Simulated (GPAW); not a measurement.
**O K-edge XANES of Hg2MoO4 (C2/c)**

What does one-electron theory with a core hole give for the O K edge of Hg2MoO4 (C2/c)?

Calculated with GPAW 26.7.0; X-ray absorption from dipole matrix elements to empty bands, plane-wave PAW LDA, without spin-orbit coupling.

## 1. Starting point

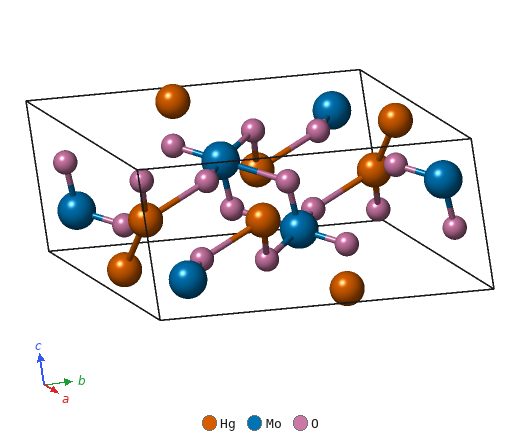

Start, viewed slightly off an axis; mercury orange, molybdenum blue, oxygen pink. This picture shows the conventional cell, with its axes. Bonds to atoms that aren't drawn are left out. Some periodic images of atoms are drawn too.

As a file:

```cif
data_structure
_symmetry_space_group_name_H-M 'P 1'
_symmetry_Int_Tables_number 1
_cell_length_a 7.3359
_cell_length_b 7.3359
_cell_length_c 4.9282
_cell_angle_alpha 104.675
_cell_angle_beta 104.675
_cell_angle_gamma 106.370
_cell_volume 230.60
loop_
_atom_site_label
_atom_site_type_symbol
_atom_site_fract_x
_atom_site_fract_y
_atom_site_fract_z
_atom_site_occupancy
Hg1 Hg 0.24887 0.46673 0.51941 1
Hg2 Hg 0.53327 0.75113 0.98059 1
Hg3 Hg 0.75113 0.53327 0.48059 1
Hg4 Hg 0.46673 0.24887 0.01941 1
Mo5 Mo 0.10069 0.89931 0.25000 1
Mo6 Mo 0.89931 0.10069 0.75000 1
O7 O 0.05233 0.66700 0.30235 1
O8 O 0.18286 0.08617 0.64316 1
O9 O 0.08617 0.18286 0.14316 1
O10 O 0.94767 0.33300 0.69765 1
O11 O 0.91383 0.81714 0.85684 1
O12 O 0.81714 0.91383 0.35684 1
O13 O 0.66700 0.05233 0.80235 1
O14 O 0.33300 0.94767 0.19765 1
```

## 2. Ground state of the crystal

The ground state comes first: it tells whether the system has a gap, which decides how the excited electron is treated.

The input, scf.py:

```python
import numpy as np
from ase import Atoms
from ase.parallel import parprint, paropen
from gpaw import GPAW, PW, FermiDirac, Mixer, MixerDif, setup_paths
from gpaw.test import gen
setup_paths.insert(0, '.')
gen('O', name='nch1s', xcname='LDA', corehole=(1, 0, 0), write_xml=True)
from gpaw.mpi import world
world.barrier()

atoms = Atoms('Hg4Mo2O8',
    cell=[[4.39588908, -5.87292667, 0],
     [4.39588908, 5.87292667, 0],
     [-2.08348748, 0, 4.46607837]],
    scaled_positions=[[0.2488722, 0.46673166, 0.51941088],
     [0.53326834, 0.7511278, 0.98058912],
     [0.7511278, 0.53326834, 0.48058912],
     [0.46673166, 0.2488722, 0.01941088],
     [0.10068584, 0.89931416, 0.25],
     [0.89931416, 0.10068584, 0.75],
     [0.0523313, 0.66700393, 0.30234592],
     [0.18285965, 0.08617362, 0.64316242],
     [0.08617362, 0.18285965, 0.14316242],
     [0.9476687, 0.33299607, 0.69765408],
     [0.91382638, 0.81714035, 0.85683758],
     [0.81714035, 0.91382638, 0.35683758],
     [0.66700393, 0.0523313, 0.80234592],
     [0.33299607, 0.9476687, 0.19765408]],
    pbc=True)
atoms.calc = calc = GPAW(legacy_gpaw=True, mode=PW(500, force_complex_dtype=True), xc='LDA', setups={6: 'nch1s'},
    kpts={'size': (2, 2, 3), 'gamma': True}, occupations=FermiDirac(0.05),
    charge=0, mixer=Mixer(0.1, 5, 50), maxiter=150,
    convergence={'density': 0.0001, 'eigenstates': 1e-6}, txt='scf.txt')
energy = atoms.get_potential_energy() + calc.get_reference_energy()
ef = calc.get_fermi_level()
out = dict(energy=energy, fermi=ef, forces=atoms.get_forces().tolist())
parprint(f'all-electron energy {energy:.4f} eV, Fermi level {ef:.4f} eV')
ev = np.array([[calc.get_eigenvalues(k, s) for k in range(len(calc.get_ibz_k_points()))] for s in range(calc.get_number_of_spins())])
out['homo'], out['lumo'], out['counts'] = ev[ev < ef].max(), ev[ev > ef].min(), sorted(set((ev < ef).sum((0, 2)).tolist()))
out['filled'] = (ev[:, 0] < ef).sum(1).tolist()
import json
with paropen('out.json', 'w') as f:
    json.dump(out, f)
```

On the command line:

```
> OMP_NUM_THREADS=1 mpirun -n 4 gpaw python scf.py
```

Numbers of over 12 decimals in the logs are rounded to 6 here.

Log:

```text
Input parameters:
  convergence: {density: 0.0001,
                eigenstates: 1e-06}
  kpts: {gamma: True,
         size: (2, 2, 3)}
  maxiter: 150
  mixer: {backend: pulay,
          beta: 0.1,
          method: separate,
          nmaxold: 5,
          weight: 50}
  mode: {ecut: 500.0,
         force_complex_dtype: True,
         name: pw}
  occupations: {fixmagmom: False,
                name: fermi-dirac,
                width: 0.05}
  setups: {6: nch1s}

Initialize ...

[... PAW data sets ...]

Reference energy: -2367722.734940  # eV

Spin-paired calculation

[... convergence settings ...]
Symmetries present (total): 1
  [... symmetry matrices ...]

12 k-points: 2 x 2 x 3 Monkhorst-Pack grid + [1/4,1/4,0.000000]
8 k-points in the irreducible part of the Brillouin zone
       k-points in crystal coordinates                weights
   0:     0.00000000    0.00000000    0.00000000          1/12
   1:     0.00000000    0.00000000    0.33333333          2/12
   2:     0.00000000    0.50000000    0.00000000          1/12
   3:     0.00000000    0.50000000    0.33333333          2/12
   4:     0.50000000    0.00000000    0.00000000          1/12
   5:     0.50000000    0.00000000    0.33333333          2/12
   6:     0.50000000    0.50000000    0.00000000          1/12
   7:     0.50000000    0.50000000    0.33333333          2/12

Wave functions: Plane wave expansion
  Cutoff energy: 500.000 eV
  Number of coefficients (min, max): 5822, 5870
  Pulay-stress correction: 0.000000 eV/Ang^3 (de/decut=0.000000)
  Using FFTW library
  Wavefunction extrapolation:
    Improved wavefunction reuse through dual PAW basis

Occupation numbers: Fermi-Dirac:
  width: 0.0500  # eV

Eigensolver
   Davidson(niter=2)

Densities:
  Coarse grid: 40*40*27 grid
  Fine grid: 80*80*54 grid
  Total Charge: 0.000000

Density mixing:
  Method: separate
  Backend: pulay
  Linear mixing parameter: 0.1
  old densities: 5
  Width of damping distribution: 1.1
  Damping of long wavelength oscillations: 50

[... Hamiltonian set-up ...]
Number of atoms: 14
Number of atomic orbitals: 106
Number of bands in calculation: 93
Number of valence electrons: 148
Bands to converge: occupied

... initialized

Initializing position-dependent things.

Density initialized from atomic densities
Creating initial wave functions:
  93 bands from LCAO basis set

                    Hg
                        O
                Hg O   MoO
          O                O
            O Mo  O  Hg
             O
                 Hg

Atomic positions and initial magnetic moments

Positions:
   0 Hg     2.063529    1.279473    2.319730    ( 0.0000,  0.0000,  0.0000)
   1 Hg     3.603018    1.279473    4.379388    ( 0.0000,  0.0000,  0.0000)
   2 Hg     4.644762   -1.279473    2.146349    ( 0.0000,  0.0000,  0.0000)
   3 Hg     3.105273   -1.279473    0.086691    ( 0.0000,  0.0000,  0.0000)
   4 Mo     3.875017    4.690286    1.116520    ( 0.0000,  0.0000,  0.0000)
   5 Mo     2.833273   -4.690286    3.349559    ( 0.0000,  0.0000,  0.0000)
   6 O      2.532184    3.609927    1.350301    ( 0.0000,  0.0000,  0.0000)
[...]
11 O      6.865671    0.567830    1.593665    ( 0.0000,  0.0000,  0.0000)
  12 O      1.490440   -3.609927    3.583340    ( 0.0000,  0.0000,  0.0000)
  13 O      5.217850    3.609927    0.882739    ( 0.0000,  0.0000,  0.0000)

Unit cell:
           periodic     x           y           z      points  spacing
  1. axis:    yes    4.395889   -5.872927    0.000000    40     0.1648
  2. axis:    yes    4.395889    5.872927    0.000000    40     0.1648
  3. axis:    yes   -2.083487    0.000000    4.466078    27     0.1654

  Lengths:   7.335878   7.335878   4.928162
  Angles:  104.675134 104.675134 106.370248

Effective grid spacing dv^(1/3) = 0.1748

iter:   1  -115.272101
iter:   2  -102.780926   -0.77  -1.04
iter:   3   -95.294603   -0.51  -1.17
iter:   4   -95.779550   -1.63  -1.49
iter:   5   -94.855210   -1.73  -1.45
iter:   6   -94.493575   -1.55  -1.66
iter:   7   -94.305354   -2.68  -2.10
iter:   8   -94.281848   -2.95  -2.37
iter:   9   -94.275814c  -3.51  -2.68
iter:  10   -94.272003c  -3.77  -2.82
iter:  11   -94.271791c  -4.76  -3.22
iter:  12   -94.271663c  -5.02  -3.31
iter:  13   -94.271678c  -5.63  -3.49
iter:  14   -94.271753c  -5.88  -3.52
iter:  15   -94.271663c  -6.43c -3.47
iter:  16   -94.271670c  -5.82  -3.51
iter:  17   -94.271646c  -6.03c -3.57
iter:  18   -94.271579c  -5.52  -3.63
iter:  19   -94.271578c  -6.39c -4.25c

Converged after 19 iterations.

Dipole moment: (0.000000, -0.000000, -0.000000) |e|*Ang

Energy contributions relative to reference atoms: (reference = -2367722.734940)

Kinetic:        +92.261824
Potential:      -94.168664
External:        +0.000000
XC:             -82.065314
Entropy (-ST):   -0.000000
Local:          -10.299424
SIC:             +0.000000
--------------------------
Free energy:    -94.271578
Extrapolated:   -94.271578

Showing only first 2 kpts
 Kpt  Band  Eigenvalues  Occupancy
  0    72      2.58562    2.00000
  0    73      2.72188    2.00000
  0    74      6.01946    0.00000
  0    75      6.06000    0.00000

  1    72      2.61640    2.00000
  1    73      3.07078    2.00000
  1    74      5.76721    0.00000
  1    75      5.89719    0.00000

Fermi level: 4.33193

Gap: 2.055 eV
Transition (v -> c):
  (s=0, k=6, n=73, [0.50, 0.50, 0.00]) -> (s=0, k=5, n=74, [0.50, 0.00, 0.33])
Direct/indirect transitions are different
Direct gap: 2.178 eV
Transition at: (s=0, k=3, n=73, [0.00, 0.50, 0.33])

Forces in eV/Ang:
  0 Hg   -0.19686   -0.00273   -0.08545
  1 Hg    0.19686   -0.00272    0.08544
  2 Hg    0.19686    0.00273    0.08545
  3 Hg   -0.19686    0.00272   -0.08544
  4 Mo    0.00000   -0.31023   -0.00001
  5 Mo   -0.00000    0.31023    0.00001
  6 O     0.51742    0.44663   -0.02835
[...]
11 O     0.03839    0.03747    0.24700
 12 O     0.51741   -0.44663   -0.02785
 13 O    -0.51741    0.44663    0.02785
Scalar-relativistic atomic LDA calculation for O (Oxygen, Z=8)
Core hole in 1s state (1s occupation: 2.0)
300 radial gridpoints.
|------------------------------------------------|
|------------------------------------------------|
[... the atom generator's iteration count ...]

Energy contributions:
-------------------------
Kinetic:      +74.266897
XC:            -7.772280
Potential:   -141.018865
-------------------------
Total:        -74.524248

state      eigenvalue         ekin         rmax
-----------------------------------------------
1s^2.0 :   -18.772897    28.821965        0.130
2s^2.0 :    -0.872866     3.204810        0.874
2p^4.0 :    -0.337925     2.553337        0.813
-----------------------------------------------
(units: Bohr and Hartree)

Generating PAW setup
Kinetic energy of the core from tauc = 57.689706
Cutoffs:
rc(s)=1.300
rc(p)=1.130
rc(d)=1.170
rc(vbar)=1.300
rc(comp)=1.260
rc(nct)=1.300

Kinetic energy of the core states: 57.643930
Charge: 0.0
Core electrons: 2.0
Valence electrons: 6.0
Pseudo-core charge: 0.000776
Shape function alpha=6.299
Pseudo-electron charge 5.666261
state    eigenvalue         norm
--------------------------------
2s(2) :    -0.872866     1.079797
*s    :     0.127134
2p(4) :    -0.337925     0.876472
*p    :     0.662075
*d    :     0.000000
--------------------------------

Diagonalizing with gridspacing h=0.050

state   all-electron     PAW
-------------------------------
2s:      -0.872866    -0.873954
2p:      -0.337925    -0.341740
*d:                    0.050276
*f:                    0.077289
-------------------------------
all-electron energy -2367817.0065 eV, Fermi level 4.3319 eV
```

It took 39 s on 4 MPI ranks of Intel Xeon Platinum 8488C (Sapphire Rapids), shared host; peak memory 0.32 GiB.

The mesh shows a gap of 2.06 eV, so the hole is first treated in a charged cell, without the excited electron.

## 3. Cell without a hole, the energy reference

The photon energy needs a difference of total energies, so the cell and mesh of the coming hole run are first run without a hole.

This run holds the same structure in another cell (a 7.336 → 4.928 Å, c 4.928 → 7.336 Å, α 104.7 → 106.4°, γ 106.4 → 104.7°).

The input, scf.py:

```python
import numpy as np
from ase import Atoms
from ase.parallel import parprint, paropen
from gpaw import GPAW, PW, FermiDirac, Mixer, MixerDif, setup_paths
from gpaw.test import gen
setup_paths.insert(0, '.')
gen('O', name='nch1s', xcname='LDA', corehole=(1, 0, 0), write_xml=True)
from gpaw.mpi import world
world.barrier()

atoms = Atoms('Hg4Mo2O8',
    cell=[[-2.08348748, 0, 4.46607837],
     [4.39588908, -5.87292667, 0],
     [4.39588908, 5.87292667, 0]],
    scaled_positions=[[0.51941088, 0.2488722, 0.46673166],
     [0.98058912, 0.53326834, 0.7511278],
     [0.48058912, 0.7511278, 0.53326834],
     [0.01941088, 0.46673166, 0.2488722],
     [0.25, 0.10068584, 0.89931416],
     [0.75, 0.89931416, 0.10068584],
     [0.30234592, 0.0523313, 0.66700393],
     [0.64316242, 0.18285965, 0.08617362],
     [0.14316242, 0.08617362, 0.18285965],
     [0.69765408, 0.9476687, 0.33299607],
     [0.85683758, 0.91382638, 0.81714035],
     [0.35683758, 0.81714035, 0.91382638],
     [0.80234592, 0.66700393, 0.0523313],
     [0.19765408, 0.33299607, 0.9476687]],
    pbc=True)
atoms.calc = calc = GPAW(legacy_gpaw=True, mode=PW(500, force_complex_dtype=True), xc='LDA', setups={6: 'nch1s'},
    kpts={'size': (3, 2, 2), 'gamma': True}, occupations=FermiDirac(0.02),
    charge=0, mixer=Mixer(0.1, 5, 50), maxiter=150,
    convergence={'density': 0.0001, 'eigenstates': 1e-6}, txt='scf.txt')
energy = atoms.get_potential_energy() + calc.get_reference_energy()
ef = calc.get_fermi_level()
out = dict(energy=energy, fermi=ef, forces=atoms.get_forces().tolist())
parprint(f'all-electron energy {energy:.4f} eV, Fermi level {ef:.4f} eV')
ev = np.array([[calc.get_eigenvalues(k, s) for k in range(len(calc.get_ibz_k_points()))] for s in range(calc.get_number_of_spins())])
out['homo'], out['lumo'], out['counts'] = ev[ev < ef].max(), ev[ev > ef].min(), sorted(set((ev < ef).sum((0, 2)).tolist()))
out['filled'] = (ev[:, 0] < ef).sum(1).tolist()
import json
with paropen('out.json', 'w') as f:
    json.dump(out, f)
```

Log:

```text
Input parameters:
  convergence: {density: 0.0001,
                eigenstates: 1e-06}
  kpts: {gamma: True,
         size: (3, 2, 2)}
  maxiter: 150
  mixer: {backend: pulay,
          beta: 0.1,
          method: separate,
          nmaxold: 5,
          weight: 50}
  mode: {ecut: 500.0,
         force_complex_dtype: True,
         name: pw}
  occupations: {fixmagmom: False,
                name: fermi-dirac,
[...]
2s(2) :    -0.872866     1.079797
*s    :     0.127134
2p(4) :    -0.337925     0.876472
*p    :     0.662075
*d    :     0.000000
--------------------------------

Diagonalizing with gridspacing h=0.050

state   all-electron     PAW
-------------------------------
2s:      -0.872866    -0.873954
2p:      -0.337925    -0.341740
*d:                    0.050276
*f:                    0.077289
-------------------------------
all-electron energy -2367817.0065 eV, Fermi level 4.6304 eV
[key lines of the parts left out:]
Converged after 19 iterations.
Dipole moment: (0.000000, -0.000000, -0.000000) |e|*Ang
Free energy:    -94.271578
Fermi level: 4.63038
```

Run time: 35 s. Hardware: 4 MPI ranks; peak memory 0.35 GiB.

Reference energy: -2367817.007 eV with the cores included.

(Part 1 of 3 ends here.)

[Banner, clock and machine lines of the logs are left out without a mark of their own.]

[Logs are printed without paths, hosts, clocks, repeated set-up lines and the standing remarks that a program may print on its own settings, such as how far it seeks lower states.]

[Hosts, paths, dates, database ids (printed as entryN), source tags and the programs' standing remarks are cut or masked in the printed files.]

[Lists of maxima count a maximum above −3 eV only where it reaches 4 % of the highest in the window and stands out from its surroundings by 2 % of it (1.5 % where it reaches 55 %); shoulders and weaker maxima are passed over, and of the rest the first, up to two pre-edge ones and the few strongest are named.]
